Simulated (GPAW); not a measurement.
# S K ELNES/XANES of SiS2 (I-42d) from DFT, part 3 of 3

Aim: the dependence of the S K near-edge features of SiS2 (I-42d) on volume.

GPAW 26.7.0; X-ray absorption from dipole matrix elements to empty bands, plane-wave PAW LDA.

So far. Step 4 (Spectrum with FCH, S atom 1): The hole costs E(hole) − E(ground) = 2469.19 eV, and the lowest empty level of the hole cell on the spectrum's mesh lies at 5.82 eV, which puts the zero at 2475.01 eV. One term is added: -16.82 eV, since the hole is spin-paired here and a spin-polarised one costs that much less in the free atom (computed apart). The photon energy is then 2458.18 eV.

## (8) Spectrum with FCH, S atom 1

Shorter bonds are expected to push antibonding states and scattering resonances up, and longer ones down; the cell is scaled to test that.

Changed against the first core-hole run: volume scale from 1 to 0.97.

File xas.py:

```python
import numpy as np
from ase import Atoms
from ase.parallel import parprint, paropen
from gpaw import GPAW, PW, FermiDirac, Mixer, MixerDif, setup_paths
from gpaw.test import gen
setup_paths.insert(0, '.')
gen('S', name='fch1s', xcname='LDA', corehole=(1, 0, 1), write_xml=True)
from gpaw.mpi import world
world.barrier()

atoms = Atoms('S4Si2',
    cell=[[0, -5.36524878, 0],
     [-5.36524878, 0, 0],
     [2.68262439, -2.68262439, -4.31496669]],
    scaled_positions=[[0.6478, 0.375, 0.25],
     [0.375, 0.1022, 0.75],
     [0.1022, 0.875, 0.25],
     [0.875, 0.6478, 0.75],
     [0.75, 0.75, 0.5],
     [0, 0, 0]],
    pbc=True)
atoms.calc = calc = GPAW(legacy_gpaw=True, mode=PW(430), xc='LDA', setups={0: 'fch1s'},
    kpts={'size': (4, 4, 4), 'gamma': True}, occupations=FermiDirac(0.02),
    charge=0, mixer=Mixer(0.1, 5, 50), maxiter=150,
    convergence={'density': 0.0001}, txt='scf.txt')
energy = atoms.get_potential_energy() + calc.get_reference_energy()
ef = calc.get_fermi_level()
out = dict(energy=energy, fermi=ef, forces=atoms.get_forces().tolist())
parprint(f'all-electron energy {energy:.4f} eV, Fermi level {ef:.4f} eV')
ev = np.array([[calc.get_eigenvalues(k, s) for k in range(len(calc.get_ibz_k_points()))] for s in range(calc.get_number_of_spins())])
out['homo'], out['lumo'], out['counts'] = ev[ev < ef].max(), ev[ev > ef].min(), sorted(set((ev < ef).sum((0, 2)).tolist()))
out['filled'] = (ev[:, 0] < ef).sum(1).tolist()

from ase.units import Ha
from gpaw.xas import dipole_matrix_elements
nb = int(calc.get_number_of_electrons() / 2) + 77
top, nb = nb, nb + 8 + nb // 12
nscf = calc.fixed_density(kpts={'size': (5, 5, 5), 'gamma': True}, nbands=nb,
    convergence={'bands': top, 'eigenstates': 1e-5}, maxiter=60, txt='nscf.txt')
cell = atoms.cell.array
ops = [cell.T @ U.T @ np.linalg.inv(cell.T) for U in nscf.wfs.kd.symmetry.op_scc]
filled = [16]  # bands filled in the ground state, by spin
E = np.arange(-6, 34, 0.1)
fwhm = np.interp(E, [4, 25], [0.9, 3.5])
Y, X, zero, highest = 0, 0, 1e9, 1e9
for spin in range(nscf.get_number_of_spins()):
    wfs = nscf.wfs
    A = dipole_matrix_elements(wfs.setups[0])
    eps = np.zeros((wfs.kd.nibzkpts, nb))
    d = np.zeros((3, A.shape[1], wfs.kd.nibzkpts, nb), complex)
    for kpt in wfs.kpt_u:
        if kpt.s == spin and 0 in kpt.P_ani:
            eps[kpt.k] = kpt.eps_n * Ha
            d[:, :, kpt.k] = (kpt.weight * wfs.nspins / 2) ** 0.5 * np.inner(A, kpt.P_ani[0])
    world.sum(eps)
    world.sum(d)
    T = np.einsum('amkn,bmkn->abkn', d, d.conj()).real
    T = sum(np.einsum('ai,ijkn,bj->abkn', R, T, R) for R in ops) / len(ops)
    empty = np.ones_like(eps, bool) & (np.arange(nb) >= filled[spin])
    zero, highest = min(zero, eps[empty].min()), min(highest, eps[:, top - 1].min())
    lines = [(eps, T, empty)] if spin == 0 else lines + [(eps, T, empty)]
for eps, T, empty in lines:
    f = np.einsum('aakn->akn', T).reshape(3, -1)
    x = eps.ravel() - zero
    w = np.interp(x, E, fwhm) / 2.35482
    g = np.exp(-0.5 * ((E[:, None] - x) / w) ** 2) / (w * (2 * np.pi) ** 0.5)
    Y = Y + (f * empty.ravel()) @ g.T
    X = X + (f * ~empty.ravel()) @ g.T
out.update(E=E.round(2).tolist(), xas=Y.tolist(), xes=X.tolist(), zero=zero, valid=highest - zero, nk=len(eps), nb=nb)
for i in range(0, len(E), 10):
    parprint(f'{E[i]:7.2f}', *(f'{v:10.3e}' for v in Y[:, i]))
import json
with paropen('out.json', 'w') as f:
    json.dump(out, f)
```

Run with:

```sh
OMP_NUM_THREADS=1 mpirun -n 2 gpaw python xas.py
```

Numbers of over 12 decimals in the logs are rounded to 6 here.

The program printed:

```text
Input parameters:
  convergence: {density: 0.0001}
  kpts: {gamma: True,
         size: (4, 4, 4)}
  maxiter: 150
  mixer: {backend: pulay,
          beta: 0.1,
          method: separate,
          nmaxold: 5,
          weight: 50}
  mode: {ecut: 430.0,
         name: pw}
  occupations: {fixmagmom: False,
                name: fermi-dirac,
                width: 0.02}
  setups: {0: fch1s}

Initialize ...

[...]
*p    :     0.277888
*d    :     0.000000
--------------------------------

Diagonalizing with gridspacing h=0.050

state   all-electron     PAW
-------------------------------
3s:      -1.141348    -1.142157
3p:      -0.722112    -0.722797
*d:                   -0.153507
*f:                   -0.016109
-------------------------------
all-electron energy -56581.1835 eV, Fermi level 4.6998 eV
[...]
32.00  1.909e-06  2.182e-06  2.153e-06
  33.00  1.975e-06  2.194e-06  2.303e-06
[key lines of the parts left out:]
Converged after 15 iterations.
Dipole moment: (0.113938, -0.247000, 0.131554) |e|*Ang
Free energy:    -50.451197
Fermi level: 4.69977
```

The job ended after 3.4 min (2 MPI ranks of Arm Neoverse V1, shared host; peak memory 0.43 GiB; 6.7 min of CPU time).

```
E (eV)  first run  this run
  -2.0       0.00      0.00
  -1.0       0.00      0.00
   0.0       0.99      0.61
   1.0       2.25      2.39
   2.0       1.01      1.07
   3.0       1.11      1.12
   4.0       0.82      0.81
   5.0       0.95      0.97
   6.0       1.03      1.02
   7.0       1.13      1.13
   8.0       0.96      1.00
   9.0       0.76      0.78
  10.0       0.76      0.76
  11.0       0.78      0.78
  12.0       0.86      0.85
  13.0       0.88      0.91
  14.0       0.86      0.88
  15.0       0.88      0.88
  16.0       0.92      0.91
  17.0       0.93      0.93
  18.0       0.92      0.92
  19.0       0.91      0.90
  20.0       0.88      0.88
  21.0       0.84      0.85
  22.0       0.80      0.81
  23.0       0.77      0.78
  24.0       0.74      0.75
  25.0       0.73      0.73
  26.0       0.72      0.72
  27.0       0.71      0.72
  28.0       0.71      0.71
  29.0       0.71      0.70
```

Against the first run the r.m.s. difference is 10 %. The highest intensity below 16 eV goes from 0.7 eV (2.70) to 0.8 eV (2.51).

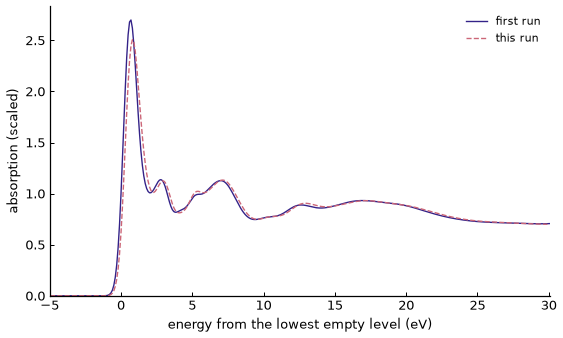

The effect of the change (volume scale from 1 to 0.97).

The photon energy of the zero moves by -0.02 eV.

## (9) Cell without a hole, the energy reference

The cell changes for the next run, so it gets a reference energy of its own.

The cell differs from the one that the last finished run ended in (a 5.365 → 5.578 Å, b 5.365 → 5.578 Å, c 5.746 → 5.973 Å).

File scf.py:

```python
import numpy as np
from ase import Atoms
from ase.parallel import parprint, paropen
from gpaw import GPAW, PW, FermiDirac, Mixer, MixerDif, setup_paths
from gpaw.test import gen
setup_paths.insert(0, '.')
gen('S', name='nch1s', xcname='LDA', corehole=(1, 0, 0), write_xml=True)
from gpaw.mpi import world
world.barrier()

atoms = Atoms('S4Si2',
    cell=[[0, -5.57795217, 0],
     [-5.57795217, 0, 0],
     [2.78897608, -2.78897608, -4.48603201]],
    scaled_positions=[[0.6478, 0.375, 0.25],
     [0.375, 0.1022, 0.75],
     [0.1022, 0.875, 0.25],
     [0.875, 0.6478, 0.75],
     [0.75, 0.75, 0.5],
     [0, 0, 0]],
    pbc=True)
atoms.calc = calc = GPAW(legacy_gpaw=True, mode=PW(430), xc='LDA', setups={0: 'nch1s'},
    kpts={'size': (4, 4, 4), 'gamma': True}, occupations=FermiDirac(0.02),
    charge=0, mixer=Mixer(0.1, 5, 50), maxiter=150,
    convergence={'density': 0.0001}, txt='scf.txt')
energy = atoms.get_potential_energy() + calc.get_reference_energy()
ef = calc.get_fermi_level()
out = dict(energy=energy, fermi=ef, forces=atoms.get_forces().tolist())
parprint(f'all-electron energy {energy:.4f} eV, Fermi level {ef:.4f} eV')
ev = np.array([[calc.get_eigenvalues(k, s) for k in range(len(calc.get_ibz_k_points()))] for s in range(calc.get_number_of_spins())])
out['homo'], out['lumo'], out['counts'] = ev[ev < ef].max(), ev[ev > ef].min(), sorted(set((ev < ef).sum((0, 2)).tolist()))
out['filled'] = (ev[:, 0] < ef).sum(1).tolist()
import json
with paropen('out.json', 'w') as f:
    json.dump(out, f)
```

Run with:

```sh
OMP_NUM_THREADS=1 mpirun -n 2 gpaw python scf.py
```

The program printed:

```text
Input parameters:
  convergence: {density: 0.0001}
  kpts: {gamma: True,
         size: (4, 4, 4)}
  maxiter: 150
  mixer: {backend: pulay,
          beta: 0.1,
          method: separate,
          nmaxold: 5,
          weight: 50}
  mode: {ecut: 430.0,
         name: pw}
  occupations: {fixmagmom: False,
                name: fermi-dirac,
                width: 0.02}
  setups: {0: nch1s}

Initialize ...

[...]
--------------------------------
3s(2) :    -0.634959     1.191395
*s    :     0.365041
3p(4) :    -0.261139     0.997058
*p    :     0.738861
*d    :     0.000000
--------------------------------

Diagonalizing with gridspacing h=0.050

state   all-electron     PAW
-------------------------------
3s:      -0.634959    -0.635587
3p:      -0.261139    -0.261554
*d:                    0.043150
*f:                    0.074695
-------------------------------
all-electron energy -59049.8366 eV, Fermi level 3.5563 eV
[key lines of the parts left out:]
Converged after 13 iterations.
Dipole moment: (0.140279, 0.140279, 0.000000) |e|*Ang
Free energy:    -34.074462
Fermi level: 3.55628
```

Run time: 27 s. Hardware: 2 MPI ranks; peak memory 0.22 GiB; 55 s of CPU time.

Reference energy: -59049.837 eV with the cores included.

## (10) Spectrum with FCH, S atom 1

Shorter bonds are expected to push antibonding states and scattering resonances up, and longer ones down; the cell is scaled to test that.

Changed against the first core-hole run: volume scale from 1 to 1.09.

xas.py, as its differences from that of step 8:

```diff
@@ -11,5 +11,5 @@
 atoms = Atoms('S4Si2',
-    cell=[[0, -5.36524878, 0],
-     [-5.36524878, 0, 0],
-     [2.68262439, -2.68262439, -4.31496669]],
+    cell=[[0, -5.57795217, 0],
+     [-5.57795217, 0, 0],
+     [2.78897608, -2.78897608, -4.48603201]],
     scaled_positions=[[0.6478, 0.375, 0.25],
@@ -35,3 +35,3 @@
 from gpaw.xas import dipole_matrix_elements
-nb = int(calc.get_number_of_electrons() / 2) + 77
+nb = int(calc.get_number_of_electrons() / 2) + 86
 top, nb = nb, nb + 8 + nb // 12
```

Run with:

```sh
OMP_NUM_THREADS=1 mpirun -n 2 gpaw python xas.py
```

The program printed:

```text
Input parameters:
  convergence: {density: 0.0001}
  kpts: {gamma: True,
         size: (4, 4, 4)}
  maxiter: 150
  mixer: {backend: pulay,
          beta: 0.1,
          method: separate,
          nmaxold: 5,
          weight: 50}
  mode: {ecut: 430.0,
         name: pw}
  occupations: {fixmagmom: False,
                name: fermi-dirac,
                width: 0.02}
  setups: {0: fch1s}

Initialize ...

[...]
*p    :     0.277888
*d    :     0.000000
--------------------------------

Diagonalizing with gridspacing h=0.050

state   all-electron     PAW
-------------------------------
3s:      -1.141348    -1.142157
3p:      -0.722112    -0.722797
*d:                   -0.153507
*f:                   -0.016109
-------------------------------
all-electron energy -56579.8449 eV, Fermi level 3.5068 eV
[...]
32.00  2.079e-06  2.247e-06  2.578e-06
  33.00  2.182e-06  2.309e-06  2.698e-06
[key lines of the parts left out:]
Converged after 17 iterations.
Dipole moment: (0.228831, -0.138065, 0.125105) |e|*Ang
Free energy:    -49.112656
Fermi level: 3.50679
```

Run time: 4.1 min. Hardware: 2 MPI ranks; peak memory 0.48 GiB.

```
E (eV)  first run  this run
  -2.0       0.00      0.00
  -1.0       0.00      0.01
   0.0       0.99      1.78
   1.0       2.25      1.77
   2.0       1.01      1.04
   3.0       1.11      1.08
   4.0       0.82      0.89
   5.0       0.95      0.80
   6.0       1.03      1.04
   7.0       1.13      1.12
   8.0       0.96      0.91
   9.0       0.76      0.75
  10.0       0.76      0.76
  11.0       0.78      0.80
  12.0       0.86      0.85
  13.0       0.88      0.83
  14.0       0.86      0.85
  15.0       0.88      0.90
  16.0       0.92      0.94
  17.0       0.93      0.95
  18.0       0.92      0.94
  19.0       0.91      0.92
  20.0       0.88      0.87
  21.0       0.84      0.82
  22.0       0.80      0.78
  23.0       0.77      0.75
  24.0       0.74      0.74
  25.0       0.73      0.73
  26.0       0.72      0.73
  27.0       0.71      0.73
  28.0       0.71      0.72
  29.0       0.71      0.73
  30.0       0.71      0.75
```

The scaled spectrum changes by 17 % r.m.s. A shift of -0.2 eV leaves 7 %. The highest intensity below 16 eV goes from 0.7 eV (2.70) to 0.5 eV (3.12).

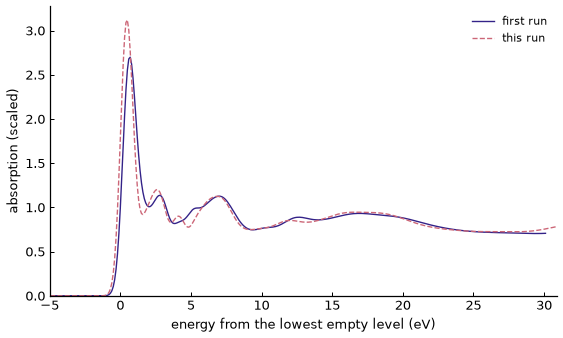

The effect of the change (volume scale from 1 to 1.09).

The photon energy of the zero moves by -0.20 eV.

## (11) The volumes side by side

```
volume  nearest distance (Å)  shift of the zero (eV)  maximum 1 (eV above own zero)  maximum 2 (eV above own zero)  maximum 3 (eV above own zero)  maximum 4 (eV above own zero)
  0.94                 2.087                   -0.06                            1.0                            3.1                            7.3                           17.5
  0.97                 2.109                   -0.02                            0.8                            2.9                            7.1                           17.2
     1                 2.131                   +0.00                            0.7                            2.8                            7.0                           16.9
  1.09                 2.193                   -0.20                            0.5                            2.6                            6.9                           16.6
```

The curves, each shifted by its zero's change so that they share one photon-energy axis, counted from the zero at V × 1:

```
E (eV)  V × 0.94  V × 0.97  V × 1  V × 1.09
  -2.0      0.00      0.00   0.00      0.00
  -1.0      0.00      0.00   0.00      0.04
   0.0      0.45      0.66   0.99      2.62
   1.0      2.28      2.37   2.25      1.24
   2.0      1.19      1.06   1.01      1.11
   3.0      1.12      1.12   1.11      0.96
   4.0      0.83      0.81   0.82      0.90
   5.0      0.99      0.98   0.95      0.85
   6.0      1.02      1.02   1.03      1.08
   7.0      1.13      1.13   1.13      1.11
   8.0      1.04      1.00   0.96      0.86
   9.0      0.81      0.78   0.76      0.75
  10.0      0.76      0.76   0.76      0.77
  11.0      0.78      0.78   0.78      0.82
  12.0      0.84      0.85   0.86      0.85
  13.0      0.92      0.91   0.88      0.83
  14.0      0.90      0.87   0.86      0.86
  15.0      0.89      0.88   0.88      0.91
  16.0      0.91      0.91   0.92      0.94
  17.0      0.93      0.93   0.93      0.94
  18.0      0.93      0.92   0.92      0.94
  19.0      0.91      0.90   0.91      0.91
  20.0      0.89      0.88   0.88      0.86
  21.0      0.86      0.85   0.84      0.81
  22.0      0.83      0.81   0.80      0.77
  23.0      0.79      0.78   0.77      0.75
  24.0      0.76      0.75   0.74      0.74
  25.0      0.74      0.73   0.73      0.73
  26.0      0.73      0.72   0.72      0.73
  27.0      0.72      0.72   0.71      0.73
  28.0      0.71      0.71   0.71      0.72
  29.0      0.71      0.70   0.71      0.73
```

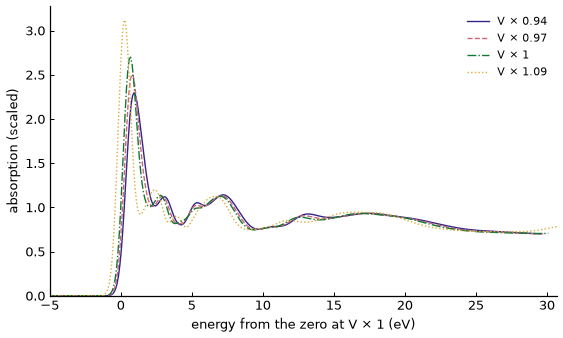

The edge at each volume, on one photon-energy scale.

## (12) Results

| Item | Value |
| --- | --- |
| absorber and edge | S K, atom 1 of the ground-state input (counted from 1) |
| surroundings | 2 Si at 2.13 Å (bent, 109°, site symmetry 2) |
| highest intensity below 16 eV | 0.7 eV above the zero, height 2.70 |
| photon energy of the zero, with the added terms | 2458.2 eV (raw 2475.0 eV; LDA puts this hole about 9 eV below PBE, itself good to a few eV) |

What this shows: From V × 0.94 to V × 1.09 the nearest distance grows by 0.106 Å and the zero moves by -0.14 eV. Above their own zero, the maxima move from 1.0 to 0.5 eV, from 3.1 to 2.6 eV, from 7.3 to 6.9 eV and from 17.5 to 16.6 eV. The one highest in energy moves most, in the direction that the rule ΔE·R² ≈ constant for scattering resonances gives. The S K edge of atom 1, with 2 Si at 2.13 Å (bent, 109°, site symmetry 2), has its highest intensity of the first 16 eV at 0.7 eV above the zero, near 2459 eV in photon energy (LDA puts this hole about 9 eV below PBE, itself good to a few eV), 2.7 times the mean level of the first 20 eV (Gaussian full width 0.9 eV up to 4 eV, rising linearly to 3.5 eV at 25 eV). At the S K edge of atom 1 polarisation matters most near 0.6 eV, where the curves differ by 1.2 on this scale. The holes are only 5.4 Å apart, so the shape is probably not converged with cell size; no larger cell was run here. The mesh is coarse (0.29 Å⁻¹ between points), so small maxima may be mesh ripples. The structure is a published determination, not relaxed.

[Banner, clock and machine lines of the logs are left out without a mark of their own.]

[Logs are printed without paths, hosts, clocks, repeated set-up lines and the standing remarks that a program may print on its own settings, such as how far it seeks lower states.]

[Hosts, paths, dates, database ids (printed as entryN), source tags and the programs' standing remarks are cut or masked in the printed files.]

[Lists of maxima count a maximum above −3 eV only where it reaches 4 % of the highest in the window and stands out from its surroundings by 2 % of it (1.5 % where it reaches 55 %); shoulders and weaker maxima are passed over, and of the rest the first, up to two pre-edge ones and the few strongest are named.]
